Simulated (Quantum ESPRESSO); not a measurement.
# CsH (Fm-3m): phonon frequency against volume, with a fit

Wanted: a fit of frequency against volume for CsH (Fm-3m), tested on a run that is left out of it.

Main program and level: Quantum ESPRESSO 7.5; DFT LDA, scalar-relativistic, plane waves, PseudoDojo norm-conserving pseudopotentials.

The database entry behind the starting cell differs from later determinations by our own check (0.1 to 0.3 % short, probably kX units), so it need not match the best structure at ambient conditions.

### Step 1. The relaxed structure

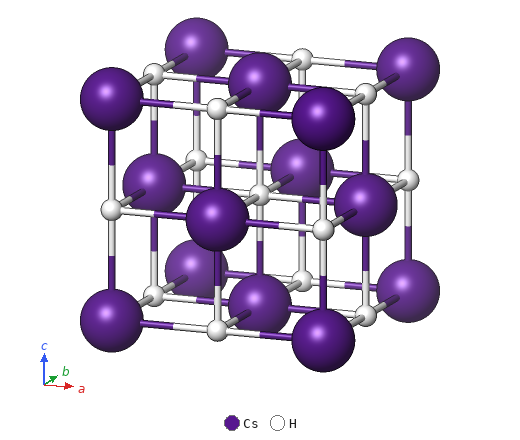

The cell as given, slightly off an axis (caesium purple, hydrogen white). This picture shows the conventional cell, with its axes. Some periodic images of atoms are drawn too.

As a file:

```xyz
2
Lattice="-3.0470 0.0000 3.0470 0.0000 3.0470 3.0470 -3.0470 3.0470 0.0000" Properties=species:S:1:pos:R:3 pbc="T T T"
Cs    0.0000    0.0000    0.0000
H    -3.0470    3.0470    3.0470
```

This is the cell after its relaxation at this level of theory, not the database cell from which that began.

### Step 2. Runs at several volumes

The relaxed cell is scaled uniformly; in this structure symmetry fixes all atoms, so nothing has to be relaxed anew. Each volume gets a ground state and a response at Γ. The mode followed is the highest one without the macroscopic field, of symmetry T1u; longitudinal polar modes lie higher. Cutoff 81 Ry, k mesh 8×8×8.

From the response at V/V₀ = 0.94:

What it wrote:

```text
[banners, grids, parts of the stress and lines that vanish by symmetry left out]
Program PHONON v.7.5
     Reading xml data from directory:

[...]
Exchange-correlation= PW
                           (   1   4   0   0   0   0   0)
[...]
kinetic-energy cut-off    =      81.0000  Ry
     charge density cut-off    =     324.0000  Ry
     convergence threshold     =      1.0E-18
[...]
Exchange-correlation= PW
                           (   1   4   0   0   0   0   0)
[...]
q = (   0.0000000   0.0000000   0.0000000 )
     49 Sym.Ops. (with q -> -q+G )
     G cutoff = 1044.3819  (  35557 G-vectors)     FFT grid: ( 45, 45, 45)
     number of k points=    29
[...]
Mode symmetry, O_h (m-3m)  point group:
[...]
Dielectric constant
[...]
End of electric fields calculation
          Dielectric constant in cartesian axis
          (       3.796844428       0.000000000       0.000000000 )
          (       0.000000000       3.796844428       0.000000000 )
          (       0.000000000       0.000000000       3.796844428 )
          Effective charges (d Force / dE) in cartesian axis without acoustic sum rule applied (asr)
           atom    1  Cs    Mean Z*:        1.16552
      Ex  (        1.16552        0.00000       -0.00000 )
      Ey  (        0.00000        1.16552        0.00000 )
      Ez  (       -0.00000        0.00000        1.16552 )
           atom    2  H     Mean Z*:       -1.16630
      Ex  (       -1.16630       -0.00000       -0.00000 )
      Ey  (       -0.00000       -1.16630        0.00000 )
      Ez  (       -0.00000        0.00000       -1.16630 )
          Effective charges Sum: Mean:       -0.00078
[...]
Effective charges (d Force / dE) in cartesian axis with asr applied:
           atom    1  Cs    Mean Z*:        1.16591
[...]
atom    2  H     Mean Z*:       -1.16591
[...]
Representation #   1 modes #   1   2   3
[...]
End of self-consistent calculation
     Convergence has been achieved
     Representation #   2 modes #   4   5   6
[...]
End of self-consistent calculation
     Convergence has been achieved
[...]
Dielectric constant in cartesian axis
          (       3.796844428       0.000000000       0.000000000 )
          (       0.000000000       3.796844428       0.000000000 )
          (       0.000000000       0.000000000       3.796844428 )
          Effective charges (d Force / dE) in cartesian axis without acoustic sum rule applied (asr)
           atom    1  Cs    Mean Z*:        1.16552
      Ex  (        1.16552        0.00000       -0.00000 )
      Ey  (        0.00000        1.16552        0.00000 )
      Ez  (       -0.00000        0.00000        1.16552 )
           atom    2  H     Mean Z*:       -1.16630
      Ex  (       -1.16630       -0.00000       -0.00000 )
      Ey  (       -0.00000       -1.16630        0.00000 )
      Ez  (       -0.00000        0.00000       -1.16630 )
          Effective charges Sum: Mean:       -0.00078
[...]
Effective charges (d Force / dE) in cartesian axis with asr applied:
           atom    1  Cs    Mean Z*:        1.16591
[...]
atom    2  H     Mean Z*:       -1.16591
[...]
q = (    0.000000000   0.000000000   0.000000000 )
[...]
freq (    1) =       0.020940 [THz] =       0.698478 [cm-1]
     freq (    2) =       0.020940 [THz] =       0.698478 [cm-1]
     freq (    3) =       0.020940 [THz] =       0.698478 [cm-1]
     freq (    4) =      14.981380 [THz] =     499.725040 [cm-1]
     freq (    5) =      14.981380 [THz] =     499.725040 [cm-1]
     freq (    6) =      14.981380 [THz] =     499.725040 [cm-1]
[...]
Mode symmetry, O_h (m-3m)  point group:
     freq (   1-   3) =          0.7  [cm-1]   --> T_1u G_15  G_4- I
     freq (   4-   6) =        499.7  [cm-1]   --> T_1u G_15  G_4- I

   JOB DONE.
```

One volume, V/V₀ = 0.97, is held back as a test.

```tsv
V/V₀	volume (Å³/atom)	pressure (GPa)	ω (cm⁻¹)
0.94	26.590	0.83	499.73
0.97	27.439	0.39	held back
1	28.288	0.00	452.86
1.03	29.136	-0.34	430.49
1.06	29.985	-0.63	408.73
```

### Step 3. The fit

The mode Grüneisen parameter is γ = −d ln ω / d ln V.

```tsv
ln(V/V₀)	ln ω
-0.0619	6.2141
0.0000	6.1156
0.0296	6.0649
0.0583	6.0131
```

A straight line through these points has the slope -1.666, so γ = 1.67; at V/V₀ = 0.97 it predicts ω = exp(6.1127 + 0.0507) = 475.07 cm⁻¹.

A parabola of pressure against ln V through V/V₀ = 0.97, 1 and 1.03 gives the bulk modulus B = −dP/d ln V = 12.0 GPa at V₀. With ω₀ from the fitted line the pressure coefficient follows as dω/dP = γ ω₀ / B = 1.67 × 451.6 / 12.0 = 62.7 cm⁻¹/GPa.

### Step 4. The run that was held back

What it wrote:

```text
[banners, grids, parts of the stress and lines that vanish by symmetry left out]
[banner, memory and clock lines left out]
Program PHONON v.7.5

[...]
Exchange-correlation= PW
                           (   1   4   0   0   0   0   0)
[...]
kinetic-energy cut-off    =      81.0000  Ry
     charge density cut-off    =     324.0000  Ry
     convergence threshold     =      1.0E-18
[...]
Exchange-correlation= PW
                           (   1   4   0   0   0   0   0)
[...]
q = (   0.0000000   0.0000000   0.0000000 )
     49 Sym.Ops. (with q -> -q+G )
     G cutoff = 1066.4862  (  36325 G-vectors)     FFT grid: ( 48, 48, 48)
     number of k points=    29
[...]
Mode symmetry, O_h (m-3m)  point group:
[...]
Dielectric constant
[...]
End of electric fields calculation
          Dielectric constant in cartesian axis
          (       3.694045841       0.000000000       0.000000000 )
          (       0.000000000       3.694045841      -0.000000000 )
          (       0.000000000      -0.000000000       3.694045841 )
          Effective charges (d Force / dE) in cartesian axis without acoustic sum rule applied (asr)
           atom    1  Cs    Mean Z*:        1.15705
      Ex  (        1.15705        0.00000        0.00000 )
      Ey  (        0.00000        1.15705        0.00000 )
      Ez  (        0.00000       -0.00000        1.15705 )
           atom    2  H     Mean Z*:       -1.15769
      Ex  (       -1.15769       -0.00000       -0.00000 )
      Ey  (       -0.00000       -1.15769        0.00000 )
      Ez  (       -0.00000        0.00000       -1.15769 )
[...]
Representation #   1 modes #   1   2   3
[...]
End of self-consistent calculation
     Convergence has been achieved
     Representation #   2 modes #   4   5   6
[...]
End of self-consistent calculation
     Convergence has been achieved
[...]
Dielectric constant in cartesian axis
          (       3.694045841       0.000000000       0.000000000 )
          (       0.000000000       3.694045841      -0.000000000 )
          (       0.000000000      -0.000000000       3.694045841 )
          Effective charges (d Force / dE) in cartesian axis without acoustic sum rule applied (asr)
           atom    1  Cs    Mean Z*:        1.15705
      Ex  (        1.15705        0.00000        0.00000 )
      Ey  (        0.00000        1.15705        0.00000 )
      Ez  (        0.00000       -0.00000        1.15705 )
           atom    2  H     Mean Z*:       -1.15769
      Ex  (       -1.15769       -0.00000       -0.00000 )
      Ey  (       -0.00000       -1.15769        0.00000 )
      Ez  (       -0.00000        0.00000       -1.15769 )
          Effective charges Sum: Mean:       -0.00064
[...]
Effective charges (d Force / dE) in cartesian axis with asr applied:
           atom    1  Cs    Mean Z*:        1.15737
[...]
atom    2  H     Mean Z*:       -1.15737
[...]
q = (    0.000000000   0.000000000   0.000000000 )
[...]
freq (    1) =       0.017147 [THz] =       0.571965 [cm-1]
     freq (    2) =       0.017147 [THz] =       0.571965 [cm-1]
     freq (    3) =       0.017147 [THz] =       0.571965 [cm-1]
     freq (    4) =      14.267975 [THz] =     475.928403 [cm-1]
     freq (    5) =      14.267975 [THz] =     475.928403 [cm-1]
     freq (    6) =      14.267975 [THz] =     475.928403 [cm-1]
[...]
Mode symmetry, O_h (m-3m)  point group:
     freq (   1-   3) =          0.6  [cm-1]   --> T_1u G_15  G_4- I
     freq (   4-   6) =        475.9  [cm-1]   --> T_1u G_15  G_4- I
```

It gives 475.93 cm⁻¹ against the predicted 475.07 cm⁻¹, a miss of 0.9 cm⁻¹.

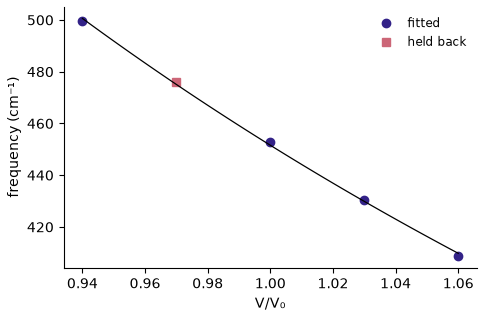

Frequency against volume, with the power-law fit.

### Step 5. Outcome

- mode Grüneisen parameter: 1.666
- bulk modulus: 12.0 GPa
- pressure coefficient: 62.7 cm⁻¹/GPa

In words: The highest optical mode of CsH (Fm-3m) without the LO-TO term stiffens by 62.7 cm⁻¹ a GPa near the relaxed volume, with γ = 1.67. The power law meets all 5 runs within 0.29 %; between neighbouring volumes γ runs from 1.55 to 1.81. Such a coefficient turns a measured shift of this mode into a hydrostatic stress; uniaxial or biaxial stress splits the mode and needs deformation potentials. These are harmonic values at zero temperature for the structure held cubic, which a run at Γ can't show to be stable; the bulk modulus rests on three points.

Measured cost of this study's runs, whether or not they are used above (LDA, CsH, 2 atoms, k-mesh 8×8×8, cutoff 81 Ry), all on 4 MPI ranks of Arm Neoverse V1, shared host:

| program | run | runs | wall time |
| --- | --- | --- | --- |
| Quantum ESPRESSO's pw.x | SCF | 5 | 8 to 8.7 s each |
| Quantum ESPRESSO's ph.x | phonons by linear response | 5 | 91 to 98 s each |

Each time is that of one step. Some steps read the files of earlier runs, which need not all be listed here.

[Host names and launcher messages were left out of these logs when they were recorded.]

[Logs are printed without paths, hosts, clocks, repeated set-up lines and the standing remarks that a program may print on its own settings, such as how far it seeks lower states.]

[Hosts, paths, dates, database ids (printed as entryN), source tags and the programs' standing remarks are cut or masked in the printed files.]
